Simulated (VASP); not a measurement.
# Co2Si: convergence with the plane-wave cutoff and PAW data sets, part 3 of 4

Aim: find what the plane-wave cutoff and PAW data sets change for Co2Si, and what they cost. The series runs use LDA. The start is a cell from a database of measured crystal structures.

VASP 6.6.1, plane waves and PAW; the level of theory is named at each step.

Still holding for the runs below: The magnetic state follows from one typed start and may not be the lowest. The k-mesh is coarse for a metal.

So far. Step 7 (Plane-wave cutoff: ENCUT = 350): Against the run before the energy moves by +1.06 meV an atom and the pressure by -0.25 GPa, after 17 cycles in 68 s.

**8. Plane-wave cutoff: ENCUT = 430**

Level of this step: LDA, spin-polarised from a ferromagnetic start; plane waves and PAW (Co, Si) (VASP).

INCAR reads:

```
SYSTEM = Co2Si
PREC = Accurate
ENCUT = 430
EDIFF = 1E-06
NELM = 100
ISMEAR = -1
SIGMA = 0.05
LREAL = .FALSE.
ALGO = Normal
GGA = CA
NBANDS = 72
ISPIN = 2
MAGMOM = 2 2 2 2 2 2 2 2 0 0 0 0
LASPH = .TRUE.
LMAXMIX = 4
LORBIT = 11
LWAVE = .FALSE.
LCHARG = .FALSE.
KPAR = 8
ISIF = 2
```

POSCAR reads:

```
Co2Si
1.0
    4.9180000000      0.0000000000      0.0000000000
    0.0000000000      3.7380000000      0.0000000000
    0.0000000000      0.0000000000      7.1090000000
Co Si
8 4
Direct
    0.9620000000      0.7500000000      0.2180000000
    0.0380000000      0.2500000000      0.7820000000
    0.5380000000      0.2500000000      0.7180000000
    0.4620000000      0.7500000000      0.2820000000
    0.8260000000      0.7500000000      0.5620000000
    0.1740000000      0.2500000000      0.4380000000
    0.6740000000      0.2500000000      0.0620000000
    0.3260000000      0.7500000000      0.9380000000
    0.2980000000      0.7500000000      0.6110000000
    0.7020000000      0.2500000000      0.3890000000
    0.2020000000      0.2500000000      0.1110000000
    0.7980000000      0.7500000000      0.8890000000
```

KPOINTS reads:

```
Automatic mesh
0
Gamma
5 6 3
0 0 0
```

The projector-augmented-wave data sets are Co and Si (PBE family, release 64).

Run with:

```sh
> mpirun -np 8 vasp_std
```

The program printed:

```text
[... set-up lines as in an earlier step ...]
 entering main loop
       N       E                     dE             d eps       ncg     rms          rms(c)
DAV:   1     0.624351637024E+03    0.62435E+03   -0.30969E+04  6912   0.131E+03
DAV:   2    -0.379577116741E+02   -0.66231E+03   -0.61328E+03  6912   0.317E+02
DAV:   3    -0.104714272168E+03   -0.66757E+02   -0.57820E+02  7376   0.121E+02
DAV:   4    -0.107251629305E+03   -0.25374E+01   -0.25088E+01  8000   0.247E+01
[...]
DAV:  15    -0.954098884808E+02    0.41764E-05   -0.10887E-04  8808   0.873E-02    0.411E-02
DAV:  16    -0.954098941279E+02   -0.56470E-05   -0.30712E-05  8304   0.314E-02    0.183E-02
DAV:  17    -0.954098947938E+02   -0.66593E-06   -0.48752E-06  6464   0.169E-02
   1 F= -.95409895E+02 E0= -.95360570E+02  d E =-.986504E-01  mag=     1.7675
```

Wall time 72 s (8 MPI ranks of AMD EPYC 7R43, shared host); peak memory 2.6 GiB.

OUTCAR, selected parts (step 8):

```text
  Total      -14.8547692    -15.8158515    -14.5419837      0.0000000      0.0000000      0.0000000
  in kB     -182.1126676   -193.8950960   -178.2780603      0.0000000      0.0000000      0.0000000
  external PRESSURE =    -184.7619413 kB  Pullay stress =       0.0000000 kB

 POSITION                                       TOTAL-FORCE (eV/Angst)
 -----------------------------------------------------------------------------------
      4.73112      2.80350      1.54976         0.009057     -0.000000     -0.094423
      0.18688      0.93450      5.55924        -0.009057      0.000000      0.094423
      2.64588      0.93450      5.10426        -0.009057      0.000000     -0.094423
      2.27212      2.80350      2.00474         0.009057     -0.000000      0.094423
      4.06227      2.80350      3.99526         0.023800     -0.000000      0.001614
      0.85573      0.93450      3.11374        -0.023800      0.000000     -0.001614
      3.31473      0.93450      0.44076        -0.023800     -0.000000      0.001614
      1.60327      2.80350      6.66824         0.023800     -0.000000     -0.001614
      1.46556      2.80350      4.34360        -0.154105      0.000000     -0.214254
      3.45244      0.93450      2.76540         0.154105     -0.000000      0.214254
      0.99344      0.93450      0.78910         0.154105     -0.000000     -0.214254
      3.92456      2.80350      6.31990        -0.154105      0.000000      0.214254
 -----------------------------------------------------------------------------------
    total drift:                                0.000000      0.000000      0.000000

  FREE ENERGIE OF THE ION-ELECTRON SYSTEM (eV)
  ---------------------------------------------------
  free  energy   TOTEN  =       -95.4098947938 eV

  energy  without entropy=      -95.3112443568  energy(sigma->0) =      -95.36056958

 magnetization (x)
# of ion       s       p       d       tot
------------------------------------------
    1       -0.000  -0.003   0.298   0.294
    2       -0.000  -0.003   0.298   0.294
    3       -0.000  -0.003   0.298   0.294
    4       -0.000  -0.003   0.298   0.294
    5       -0.002  -0.005   0.182   0.175
    6       -0.002  -0.005   0.182   0.175
    7       -0.002  -0.005   0.182   0.175
    8       -0.002  -0.005   0.182   0.175
    9       -0.002  -0.009   0.000  -0.011
   10       -0.002  -0.009   0.000  -0.011
   11       -0.002  -0.009   0.000  -0.011
   12       -0.002  -0.009   0.000  -0.011
--------------------------------------------------
tot         -0.017  -0.069   1.920   1.834

[... 1 part as in an earlier step ...]

[... 2 further parts left out ...]
[key lines of the parts left out:]
E-fermi :  10.8894
```

Against the run before the energy moves by +3.79 meV an atom and the pressure by +0.20 GPa, after 17 cycles in 72 s.

**9. Plane-wave cutoff: ENCUT = 540**

INCAR, as its differences from that of step 8:

```diff
@@ -2,3 +2,3 @@
 PREC = Accurate
-ENCUT = 430
+ENCUT = 540
 EDIFF = 1E-06
```

POSCAR is that of step 8.

KPOINTS is that of step 8.

Run with:

```sh
> mpirun -np 8 vasp_std
```

The program printed:

```text
[... set-up lines as in an earlier step ...]
 entering main loop
       N       E                     dE             d eps       ncg     rms          rms(c)
DAV:   1     0.696164092117E+03    0.69616E+03   -0.36159E+04  6912   0.155E+03
DAV:   2    -0.257500564280E+02   -0.72191E+03   -0.66919E+03  6912   0.350E+02
DAV:   3    -0.103970333838E+03   -0.78220E+02   -0.67066E+02  7288   0.136E+02
DAV:   4    -0.107230010670E+03   -0.32597E+01   -0.32138E+01  8096   0.289E+01
[...]
DAV:  15    -0.954023796365E+02    0.43079E-05   -0.11107E-04  8800   0.885E-02    0.412E-02
DAV:  16    -0.954023852159E+02   -0.55794E-05   -0.31012E-05  8344   0.319E-02    0.184E-02
DAV:  17    -0.954023857918E+02   -0.57589E-06   -0.50016E-06  6536   0.171E-02
   1 F= -.95402386E+02 E0= -.95353065E+02  d E =-.986424E-01  mag=     1.7677
```

Run time: 83 s. Hardware: 8 MPI ranks; peak memory 3.1 GiB.

From OUTCAR (step 9):

```text
  Total      -14.7780500    -15.7385254    -14.4632169      0.0000000      0.0000000      0.0000000
  in kB     -181.1721254   -192.9471134   -177.3124152      0.0000000      0.0000000      0.0000000
  external PRESSURE =    -183.8105514 kB  Pullay stress =       0.0000000 kB

 POSITION                                       TOTAL-FORCE (eV/Angst)
 -----------------------------------------------------------------------------------
      4.73112      2.80350      1.54976         0.009144     -0.000000     -0.094694
      0.18688      0.93450      5.55924        -0.009144      0.000000      0.094694
      2.64588      0.93450      5.10426        -0.009144     -0.000000     -0.094694
      2.27212      2.80350      2.00474         0.009144      0.000000      0.094694
      4.06227      2.80350      3.99526         0.023993     -0.000000      0.001510
      0.85573      0.93450      3.11374        -0.023993     -0.000000     -0.001510
      3.31473      0.93450      0.44076        -0.023993      0.000000      0.001510
      1.60327      2.80350      6.66824         0.023993     -0.000000     -0.001510
      1.46556      2.80350      4.34360        -0.154183     -0.000000     -0.214205
      3.45244      0.93450      2.76540         0.154183     -0.000000      0.214205
      0.99344      0.93450      0.78910         0.154183      0.000000     -0.214205
      3.92456      2.80350      6.31990        -0.154183     -0.000000      0.214205
 -----------------------------------------------------------------------------------
    total drift:                               -0.000000     -0.000000     -0.000000

  FREE ENERGIE OF THE ION-ELECTRON SYSTEM (eV)
  ---------------------------------------------------
  free  energy   TOTEN  =       -95.4023857918 eV

  energy  without entropy=      -95.3037434377  energy(sigma->0) =      -95.35306461

 magnetization (x)
# of ion       s       p       d       tot
------------------------------------------
    1       -0.000  -0.003   0.298   0.294
    2       -0.000  -0.003   0.298   0.294
    3       -0.000  -0.003   0.298   0.294
    4       -0.000  -0.003   0.298   0.294
    5       -0.002  -0.005   0.182   0.176
    6       -0.002  -0.005   0.182   0.176
    7       -0.002  -0.005   0.182   0.176
    8       -0.002  -0.005   0.182   0.176
    9       -0.002  -0.009   0.000  -0.011
   10       -0.002  -0.009   0.000  -0.011
   11       -0.002  -0.009   0.000  -0.011
   12       -0.002  -0.009   0.000  -0.011
--------------------------------------------------
tot         -0.017  -0.069   1.920   1.834

[... 1 part as in an earlier step ...]

[... 2 further parts left out ...]
[key lines of the parts left out:]
E-fermi :  10.8889
```

Against the run before the energy moves by +0.63 meV an atom and the pressure by +0.10 GPa, after 17 cycles in 83 s.

**10. The plane-wave cutoff series as a table**

This step: convergence of LDA results with the cutoff; plane waves and PAW (VASP 6.6.1).

No new run; the numbers come from the runs before.

Differences are taken from the run with ENCUT = 540. Results of the series, by row:

```csv
setting,status,energy less the reference (meV/atom),pressure (GPa),largest force difference (meV/Å),moment (μB),SCF cycles,wall time (s)
ENCUT = 160,converged,1659,-307,477.5,0.0105,16,23
ENCUT = 200,converged,245.5,-88.34,117.8,1.914,15,30
ENCUT = 240,converged,29.41,-30.65,35.45,1.755,18,44
ENCUT = 270,converged,2.078,-20.47,8.135,1.751,18,44
ENCUT = 310,converged,-5.47,-18.42,2.31,1.765,17,53
ENCUT = 350,converged,-4.411,-18.67,2.478,1.767,17,68
ENCUT = 430,converged,-0.6254,-18.48,0.271,1.768,17,72
ENCUT = 540,converged,0,-18.38,0,1.768,17,83
```

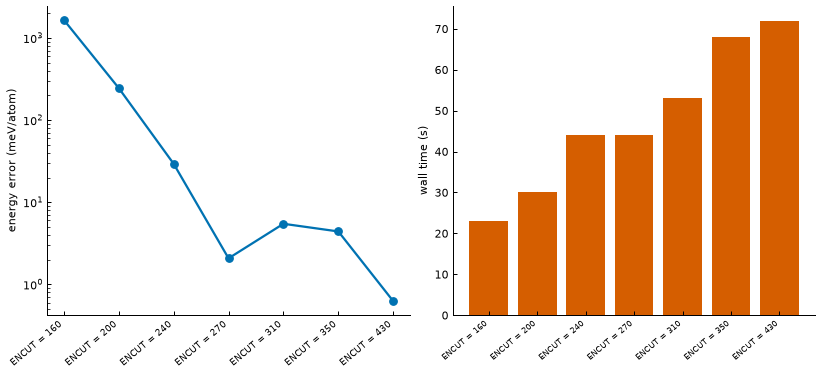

The energy error in size, against the reference run (errors under 0.01 are drawn at 0.01), and the wall time by setting.

**11. PAW data sets: minimal 64: Co Si**

This step: LDA, spin-polarised from a ferromagnetic start; plane waves and PAW (Co, Si) (VASP 6.6.1).

Data sets differ in which electrons are valence and how hard the partial waves are.

INCAR, as its differences from that of step 9:

```diff
@@ -2,3 +2,3 @@
 PREC = Accurate
-ENCUT = 540
+ENCUT = 400
 EDIFF = 1E-06
```

POSCAR is that of step 9.

KPOINTS is that of step 9.

Run with:

```sh
> mpirun -np 8 vasp_std
```

The program printed:

```text
[... set-up lines as in an earlier step ...]
 entering main loop
       N       E                     dE             d eps       ncg     rms          rms(c)
DAV:   1     0.601343945773E+03    0.60134E+03   -0.29440E+04  6912   0.124E+03
DAV:   2    -0.419921538025E+02   -0.64334E+03   -0.59516E+03  6912   0.307E+02
DAV:   3    -0.104917808840E+03   -0.62926E+02   -0.54912E+02  7368   0.116E+02
DAV:   4    -0.107261996053E+03   -0.23442E+01   -0.23184E+01  8008   0.236E+01
DAV:   5    -0.107334910323E+03   -0.72914E-01   -0.72886E-01  8856   0.338E+00    0.388E+01
DAV:   6    -0.110490212564E+03   -0.31553E+01   -0.11559E+02  8288   0.114E+02    0.343E+01
DAV:   7    -0.977005265330E+02    0.12790E+02   -0.56546E+01  7992   0.942E+01    0.232E+01
DAV:   8    -0.985964461834E+02   -0.89592E+00   -0.18993E+01  8680   0.741E+01    0.226E+01
DAV:   9    -0.954491253533E+02    0.31473E+01   -0.47657E+00  8912   0.344E+01    0.458E+00
DAV:  10    -0.954431510694E+02    0.59743E-02   -0.88886E-01  8216   0.607E+00    0.241E+00
DAV:  11    -0.954257270074E+02    0.17424E-01   -0.78026E-02  9184   0.228E+00    0.114E+00
DAV:  12    -0.954244972652E+02    0.12297E-02   -0.11310E-02  8856   0.725E-01    0.304E-01
DAV:  13    -0.954243051453E+02    0.19212E-03   -0.13025E-03  8688   0.241E-01    0.177E-01
DAV:  14    -0.954242981025E+02    0.70429E-05   -0.17641E-04  9144   0.105E-01    0.882E-02
DAV:  15    -0.954242939661E+02    0.41363E-05   -0.10798E-04  8832   0.870E-02    0.411E-02
DAV:  16    -0.954242995627E+02   -0.55966E-05   -0.30667E-05  8312   0.314E-02    0.185E-02
DAV:  17    -0.954243001969E+02   -0.63427E-06   -0.48938E-06  6488   0.170E-02
   1 F= -.95424300E+02 E0= -.95374970E+02  d E =-.986603E-01  mag=     1.7675
```

Elapsed: 69 s, on 8 MPI ranks; peak memory 2.4 GiB.

Parts of OUTCAR (step 11):

```text
   ENCUT  =  400.0 eV  29.40 Ry    5.42 a.u.   8.02  6.10 11.59*2*pi/ulx,y,z

   NELECT =      88.0000    total number of electrons

 E-fermi :  10.8905

 spin component 1
 k-point     1 :       0.0000    0.0000    0.0000
  band No.  band energies     occupation
    ...
     42      10.5226      0.99936
     43      10.6212      0.99544
     44      10.6904      0.98206
     45      10.7976      0.86505
     46      10.8453      0.71176
     47      11.2290      0.00115
     48      11.6687      0.00000
     49      12.4298      0.00000
     50      12.7643      0.00000
     51      13.1853      0.00000
    ...

 k-point     2 :       0.2000    0.0000    0.0000
  band No.  band energies     occupation
    ...
     41      10.3879      0.99996
     42      10.5672      0.99845
     43      10.6375      0.99369
     44      10.6580      0.99052
     45      10.8385      0.73876
     46      10.9706      0.16766
     47      11.3387      0.00013
     48      12.1893      0.00000
     49      13.2446      0.00000
     50      13.3091      0.00000
    ...

  Total      -14.9887094    -15.9454143    -14.6700944     -0.0000000      0.0000000      0.0000000
  in kB     -183.7547134   -195.4834768   -179.8486394     -0.0000000      0.0000000      0.0000000
  external PRESSURE =    -186.3622765 kB  Pullay stress =       0.0000000 kB

 POSITION                                       TOTAL-FORCE (eV/Angst)
 -----------------------------------------------------------------------------------
      4.73112      2.80350      1.54976         0.008471     -0.000000     -0.093504
      0.18688      0.93450      5.55924        -0.008471      0.000000      0.093504
      2.64588      0.93450      5.10426        -0.008471      0.000000     -0.093504
      2.27212      2.80350      2.00474         0.008471      0.000000      0.093504
      4.06227      2.80350      3.99526         0.023086     -0.000000      0.001282
      0.85573      0.93450      3.11374        -0.023086      0.000000     -0.001282
      3.31473      0.93450      0.44076        -0.023086      0.000000      0.001282
      1.60327      2.80350      6.66824         0.023086     -0.000000     -0.001282
      1.46556      2.80350      4.34360        -0.153847     -0.000000     -0.214187
      3.45244      0.93450      2.76540         0.153847      0.000000      0.214187
      0.99344      0.93450      0.78910         0.153847     -0.000000     -0.214187
      3.92456      2.80350      6.31990        -0.153847      0.000000      0.214187
 -----------------------------------------------------------------------------------
    total drift:                               -0.000000      0.000000     -0.000000

  FREE ENERGIE OF THE ION-ELECTRON SYSTEM (eV)
  ---------------------------------------------------
  free  energy   TOTEN  =       -95.4243001969 eV

  energy  without entropy=      -95.3256398843  energy(sigma->0) =      -95.37497004

[... 7 parts as in an earlier step ...]

[... 15 further parts left out ...]
```

Numbers from this step:

```yaml
free_energy_toten: -95.4243 eV
energy_at_zero_smearing: -95.3750 eV
pressure: -18.64 GPa
```

The series starts at -7.9479 eV an atom and -18.64 GPa, after 17 cycles in 69 s.

**12. PAW data sets: recommended 54: Co Si**

INCAR is that of step 11.

POSCAR is that of step 11.

KPOINTS is that of step 11.

The projector-augmented-wave data sets are Co and Si (PBE family, release 54).

Run with:

```sh
> mpirun -np 8 vasp_std
```

The program printed:

```text
[... set-up lines as in an earlier step ...]
 entering main loop
       N       E                     dE             d eps       ncg     rms          rms(c)
[... 17 cycles as in an earlier step ...]
   1 F= -.95424300E+02 E0= -.95374970E+02  d E =-.986603E-01  mag=     1.7675
```

The job ended after 65 s (8 MPI ranks; peak memory 2.5 GiB).

OUTCAR, selected parts (step 12):

```text
[... 7 parts as in an earlier step ...]

[... 1 further part left out ...]
[key lines of the parts left out:]
E-fermi :  10.8905
```

With 88 valence electrons the pressure is -18.64 GPa, +0.00 GPa from the first of the series, after 17 cycles in 65 s.

**13. PAW data sets: semicore 64: Co sv Si**

This step: LDA, spin-polarised from a ferromagnetic start; plane waves and PAW (Co_sv, Si) (VASP 6.6.1).

INCAR, as its differences from that of step 12:

```diff
@@ -2,3 +2,3 @@
 PREC = Accurate
-ENCUT = 400
+ENCUT = 510
 EDIFF = 1E-06
@@ -10,3 +10,3 @@
 GGA = CA
-NBANDS = 72
+NBANDS = 110
 ISPIN = 2
```

POSCAR is that of step 12.

KPOINTS is that of step 12.

PAW data sets: Co_sv and Si (PBE family, release 64).

Run with:

```sh
> mpirun -np 8 vasp_std
```

The program printed:

```text
[... set-up lines as in an earlier step ...]
 entering main loop
       N       E                     dE             d eps       ncg     rms          rms(c)
DAV:   1     0.403012467682E+04    0.40301E+04   -0.65764E+04 12584   0.342E+03
DAV:   2     0.856808176115E+03   -0.31733E+04   -0.30301E+04 12032   0.108E+03
DAV:   3    -0.671185839870E+00   -0.85748E+03   -0.80220E+03 15516   0.589E+02
DAV:   4    -0.101840864184E+03   -0.10117E+03   -0.98859E+02 16558   0.256E+02
[...]
DAV:  15    -0.959812487359E+02   -0.67017E-05   -0.72026E-05 16920   0.833E-02    0.794E-02
DAV:  16    -0.959812437520E+02    0.49839E-05   -0.98232E-06 13912   0.628E-02    0.352E-02
DAV:  17    -0.959812432974E+02    0.45453E-06   -0.27202E-06  8728   0.251E-02
   1 F= -.95981243E+02 E0= -.95932336E+02  d E =-.978155E-01  mag=     1.7927
```

Wall time 2.7 min (8 MPI ranks); peak memory 3.9 GiB.

Parts of OUTCAR (step 13):

```text
  Total      -16.4462222    -17.5288023    -16.1576067     -0.0000000      0.0000000      0.0000000
  in kB     -201.6231517   -214.8950886   -198.0848578     -0.0000000      0.0000000      0.0000000
  external PRESSURE =    -204.8676993 kB  Pullay stress =       0.0000000 kB

 POSITION                                       TOTAL-FORCE (eV/Angst)
 -----------------------------------------------------------------------------------
      4.73112      2.80350      1.54976         0.020271     -0.000000     -0.101526
      0.18688      0.93450      5.55924        -0.020271      0.000000      0.101526
      2.64588      0.93450      5.10426        -0.020271     -0.000000     -0.101526
      2.27212      2.80350      2.00474         0.020271      0.000000      0.101526
      4.06227      2.80350      3.99526         0.025065     -0.000000      0.006817
      0.85573      0.93450      3.11374        -0.025065      0.000000     -0.006817
      3.31473      0.93450      0.44076        -0.025065     -0.000000      0.006817
      1.60327      2.80350      6.66824         0.025065      0.000000     -0.006817
      1.46556      2.80350      4.34360        -0.151733      0.000000     -0.212807
      3.45244      0.93450      2.76540         0.151733     -0.000000      0.212807
      0.99344      0.93450      0.78910         0.151733     -0.000000     -0.212807
      3.92456      2.80350      6.31990        -0.151733      0.000000      0.212807
 -----------------------------------------------------------------------------------
    total drift:                                0.000000      0.000000     -0.000000

  FREE ENERGIE OF THE ION-ELECTRON SYSTEM (eV)
  ---------------------------------------------------
  free  energy   TOTEN  =       -95.9812432974 eV

  energy  without entropy=      -95.8834278282  energy(sigma->0) =      -95.93233556

 magnetization (x)
# of ion       s       p       d       tot
------------------------------------------
    1        0.000  -0.000   0.300   0.299
    2        0.000  -0.000   0.300   0.299
    3        0.000  -0.000   0.300   0.299
    4        0.000  -0.000   0.300   0.299
    5       -0.001  -0.001   0.185   0.183
    6       -0.001  -0.001   0.185   0.183
    7       -0.001  -0.001   0.185   0.183
    8       -0.001  -0.001   0.185   0.183
    9       -0.002  -0.009   0.000  -0.012
   10       -0.002  -0.009   0.000  -0.012
   11       -0.002  -0.009   0.000  -0.012
   12       -0.002  -0.009   0.000  -0.012
--------------------------------------------------
tot         -0.011  -0.045   1.937   1.881

[... 3 further parts left out ...]
[key lines of the parts left out:]
E-fermi :  12.0277
```

With 152 valence electrons the pressure is -20.49 GPa, -1.85 GPa from the first of the series, after 17 cycles in 2.7 min.

[end of part 3 of 4]

[Lines on the potential files, build, host, timing and source positions are cut from VASP's logs without a mark.]

[Logs are printed without paths, hosts, clocks, repeated set-up lines and the standing remarks that a program may print on its own settings, such as how far it seeks lower states.]

[Hosts, paths, dates, database ids (printed as entryN), source tags and the programs' standing remarks are cut or masked in the printed files.]

[A measured line is paired with the nearest computed mode of its activity, which favours agreement.]

[In band tables of VASP the shares of atoms and orbitals are scaled to a sum of 1 inside the atoms' spheres.]
